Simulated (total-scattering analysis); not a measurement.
# Aqueous RbBr, 0.6 mol/kg: neutron diffraction with two isotopes of H

906 atoms of aqueous RbBr, 0.6 mol/kg at 300 K were simulated by classical molecular dynamics, Joung-Cheatham ions (J. Phys. Chem. B 112, 9020 (2008)); SPC/E water (Berendsen, Grigera and Straatsma, J. Phys. Chem. 91, 6269 (1987)). The density is 1.06 g/cm³. All curves are averages over 12.5 ps. F(Q) was worked out twice from the same atoms, with all H as ²H and as ¹H.

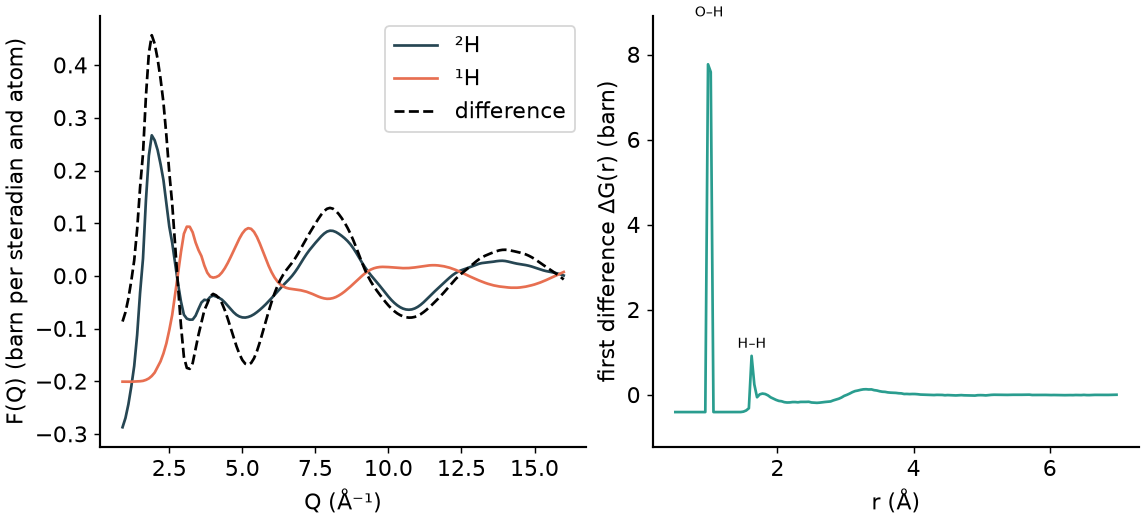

²H scatters neutrons with a length of 6.67 fm, ¹H with −3.74 fm. All other atoms scatter as before, so in the difference of the two F(Q) every pair without H cancels. What is left weighs O–H with 65 %, H–H with 33 %, Rb–H with 1 % and Br–H with 1 %. The right panel shows the same difference by distance, taken straight from the pair functions: a peak at 1.00 Å for O–H and one at 1.63 Å for H–H (two bonds apart in a molecule). The negative length of ¹H turns the waves of its pairs with other elements upside down.

Measured cost: 86 s on 1 thread of Arm Neoverse V1, shared host (LAMMPS, dynamics of 21800 steps in all, RbH200BrO100, 906 atoms).
